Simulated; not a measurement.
**FH3OSiZn: trial inputs and their diagnosis**

Aim: try 3 inputs for FH3OSiZn as typed, read how each ends, and find what has to change.

The runs use an electronic-structure code, Gaussian basis; the settings change from run to run.

### 1 The molecule

An earlier PBE0-D4 in a triple-zeta def2 set relaxation fixed the geometry.

7 atoms, charge 0, spin multiplicity 1.

Atoms are counted from 1 here; the program's logs count them from 0.

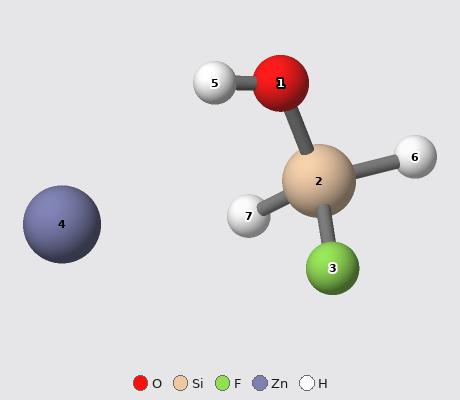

The geometry (oxygen red, silicon light orange, fluorine green, zinc blue, hydrogen white); atoms are numbered from 1 in the order of the file.

### 2 Try 1

Input file in.yaml:

```yaml
crystal:
  periodic: [false, false, false]
  atoms:
    - {symbol: O, position_ang: [-0.872254, 0.307764, 0.886708]}
    - {symbol: Si, position_ang: [0.685325, 0.224027, 0.415830]}
    - {symbol: F, position_ang: [1.119498, -1.288447, 0.139182]}
    - {symbol: Zn, position_ang: [-1.729882, -1.125640, -2.406599]}
    - {symbol: H, position_ang: [-1.551088, 0.129455, 0.230679]}
    - {symbol: H, position_ang: [1.489331, 0.733193, 1.542375]}
    - {symbol: H, position_ang: [0.920270, 0.951649, -0.853874]}
basis:
  gaussian: {orbitals: def2-mTZVP}
magnetization: {spin_polarized: true, initial_magnetization: 2}
hamiltonian: {xc: {name: B3LYP-D3}}
accuracy: high
```

Launch:

```console
$ dft run in.yaml --threads 4 --pin off --events-out ev --progress --plain --max-ram 10444MiB
```

Log:

```text
Error: YAML parse error: error: line 14 column 19: hamiltonian.xc: no functional is named "B3LYP-D3"; the names, which are not case-sensitive, are SVWN5, SPW92, PBE, PBE0, PBEsol, revPBE, revPBE0, RPBE, rPW86-PBE, HSE06, wPBEh, LC-wPBE, HISS, HF, BLYP, B3LYP, B3LYP5, BHLYP, CAM-B3LYP, r2SCAN, r2SCANh, r2SCAN0, r2SCAN50, B97, wB97, wB97X, wB97X-V, B97M-V, wB97M-V, B2PLYP, B2GP-PLYP, PBE0-DH, PBE-QIDH
  --> <input>:14:19
   |
12 |   gaussian: {orbitals: def2-mTZVP}
13 | magnetization: {spin_polarized: true, initial_magnetization: 2}
14 | hamiltonian: {xc: {name: B3LYP-D3}}
   |                   ^ hamiltonian.xc: no functional is named "B3LYP-D3"; the names, which are not case-sensitive, are SVWN5, SPW92, PBE, PBE0, PBEsol, revPBE, revPBE0, RPBE, rPW86-PBE, HSE06, wPBEh, LC-wPBE, HISS, HF, BLYP, B3LYP, B3LYP5, BHLYP, CAM-B3LYP, r2SCAN, r2SCANh, r2SCAN0, r2SCAN50, B97, wB97, wB97X, wB97X-V, B97M-V, wB97M-V, B2PLYP, B2GP-PLYP, PBE0-DH, PBE-QIDH
15 | accuracy: high
   |
```

It took 0.05 s on 4 threads of Intel Xeon 6975P-C, shared host.

What is wrong: The program refused the input. The method's name isn't one that the program takes here. It also asks for charge 0 and multiplicity 3, another species or state than the molecule above. Fix: name a functional that the program knows, and set charge and spin to those of the species named.

### 3 Try 2

Input file in.yaml:

```yaml
crystal:
  periodic: [false, false, false]
  atoms:
    - {symbol: O, position_ang: [-1.918958, 0.677080, 1.950758]}
    - {symbol: Si, position_ang: [1.507715, 0.492859, 0.914826]}
    - {symbol: F, position_ang: [2.462896, -2.834584, 0.306201]}
    - {symbol: Zn, position_ang: [-3.805741, -2.476407, -5.294518]}
    - {symbol: H, position_ang: [-3.412394, 0.284802, 0.507494]}
    - {symbol: H, position_ang: [3.276529, 1.613024, 3.393225]}
    - {symbol: H, position_ang: [2.024595, 2.093628, -1.878524]}
basis:
  gaussian: {orbitals: aug-cc-pVDZ, nuclear_model: gaussian}
hamiltonian: {xc: {name: wB97}}
accuracy: high
```

The command is unchanged.

Log, cut to the lines that bear on the results:

```text
Functional definition: wB97
  name "wB97"
  cite "Chai & Head-Gordon, J. Chem. Phys. 128, 084106 (2008) doi:10.1063/1.2834918"
  cite "Becke, J. Chem. Phys. 107, 8554 (1997) doi:10.1063/1.475007"
[...]
  # The coefficients of nought are those of the uniform gas.
[...]
      + integral(e_c_pw_opposite_spin*poly(b97_u_opposite, 1, cos1, cos2, cos3, cos4))
3110 factors; integrals over basis functions are off by at most 1.5e-8 eV
1159 factors; integrals over basis functions are off by at most 7.0e-9 eV
[...]
mean field -61089.66296194 eV, -2245.0037057906 hartree, gradient 2.6e-8 eV, S^2 0.000000; 6 other end points of the search recorded, 0 dependent functions left out
reference -61089.66295967 eV, -2245.0037057070 hartree; 32, 32 occupied and 127, 127 virtual orbitals, 3110 factors
Total energy: -61089.66295967 eV, -2245.0037057070 hartree
```

It took 14 s on 4 threads of Intel Xeon 6975P-C, shared host; peak memory 1.1 GiB.

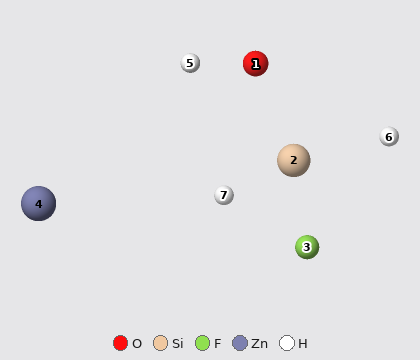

The geometry of this input.

What is wrong: The run converged, but a converged run isn't a right one. The geometry is stretched to more than twice its size. The shortest distance is 2.11 Å (O1–H5), against 0.96 Å in the relaxed molecule. Its energy is no property of the relaxed molecule. To mend it, use the relaxed coordinates.

### 4 Try 3

Input file in.yaml:

```yaml
crystal:
  periodic: [false, false, false]
  atoms:
    - {symbol: O, position_ang: [-0.872254, 0.307764, 0.886708]}
    - {symbol: Si, position_ang: [0.685325, 0.224027, 0.415830]}
    - {symbol: F, position_ang: [1.119498, -1.288447, 0.139182]}
    - {symbol: Zn, position_ang: [-1.729882, -1.125640, -2.406599]}
    - {symbol: H, position_ang: [-1.551088, 0.129455, 0.230679]}
    - {symbol: H, position_ang: [1.220270, 1.001649, -0.803874]}
    - {symbol: H, position_ang: [0.920270, 0.951649, -0.853874]}
basis:
  gaussian: {orbitals: def2-TZVPD}
total_charge: 1
magnetization: {spin_polarized: true, initial_magnetization: 1}
hamiltonian: {xc: {name: PBE}}
scf: {lower_state_search: off}
output: {forces: true}
```

Launched as before.

Log, cut to the lines that bear on the results:

```text
Functional definition: PBE
  name "PBE"
  cite "Perdew, Burke & Ernzerhof, Phys. Rev. Lett. 77, 3865 (1996) doi:10.1103/PhysRevLett.77.3865"
  parent pbe
[...]
1273 factors; their error is unknown
[...]
mean field -61074.94842634 eV, -2244.4629565810 hartree, gradient 8.4e-6 eV, S^2 0.752179; 0 other end points of the search recorded, 0 dependent functions left out
[...]
reference -61074.94848222 eV, -2244.4629586346 hartree; 32, 31 occupied and 169, 170 virtual orbitals, 1273 factors
Total energy: -61074.94848222 eV, -2244.4629586346 hartree
Atom 0 at    -0.872254     0.307764     0.886708 Å, force     1.606363     0.732316    -0.225902 eV/Å
Atom 1 at     0.685325     0.224027     0.415830 Å, force    -1.481432    -3.321866     6.128053 eV/Å
Atom 2 at     1.119498    -1.288447     0.139182 Å, force     0.146590     0.764906    -0.642394 eV/Å
Atom 3 at    -1.729882    -1.125640    -2.406599 Å, force     0.022211     0.033623     0.086802 eV/Å
Atom 4 at    -1.551088     0.129455     0.230679 Å, force    -1.093410    -0.326619    -0.725209 eV/Å
Atom 5 at     1.220270     1.001649    -0.803874 Å, force   104.914412    18.251910    15.621869 eV/Å
Atom 6 at     0.920270     0.951649    -0.853874 Å, force  -104.114733   -16.134269   -20.243219 eV/Å
Dipole moment:     0.573412     0.770167     0.031458 e Å
Checks for a lower state left out: stability, starts, cluster_reference, orbital_swaps, neighbouring_geometries, increment
```

It took 1.4 s on 4 threads of Intel Xeon 6975P-C, shared host.

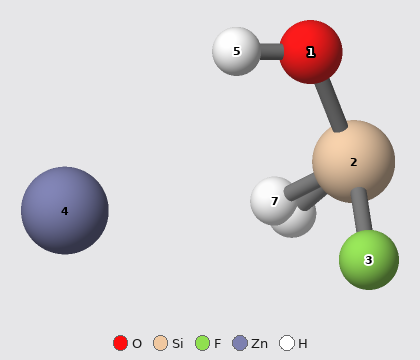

The geometry of this input.

What is wrong: It ended without an error, which proves nothing about the input. One atom was put on top of another. The shortest distance is 0.31 Å (H6–H7), against 0.96 Å in the relaxed molecule. It also asks for charge 1 and multiplicity 2, another species or state than the molecule above. Its energy is no property of the relaxed molecule. Cure: restore the atom's position, and set charge and spin to those of the species named.

### 5 Summary

```csv
try,level,ended,cause,time
1,B3LYP-D3/def2-mTZVP,refused,the method's name isn't one that the program takes here,0.05 s
2,wB97/aug-cc-pVDZ,converged,the geometry is stretched to more than twice its size,14 s
3,PBE/def2-TZVPD,converged,one atom was put on top of another,1.4 s
```

1 refused, 2 converged. A refusal costs next to no computing time. The dangerous case is the input that converges on a wrong geometry, charge, spin, basis or grid: often only a look at the input shows it.
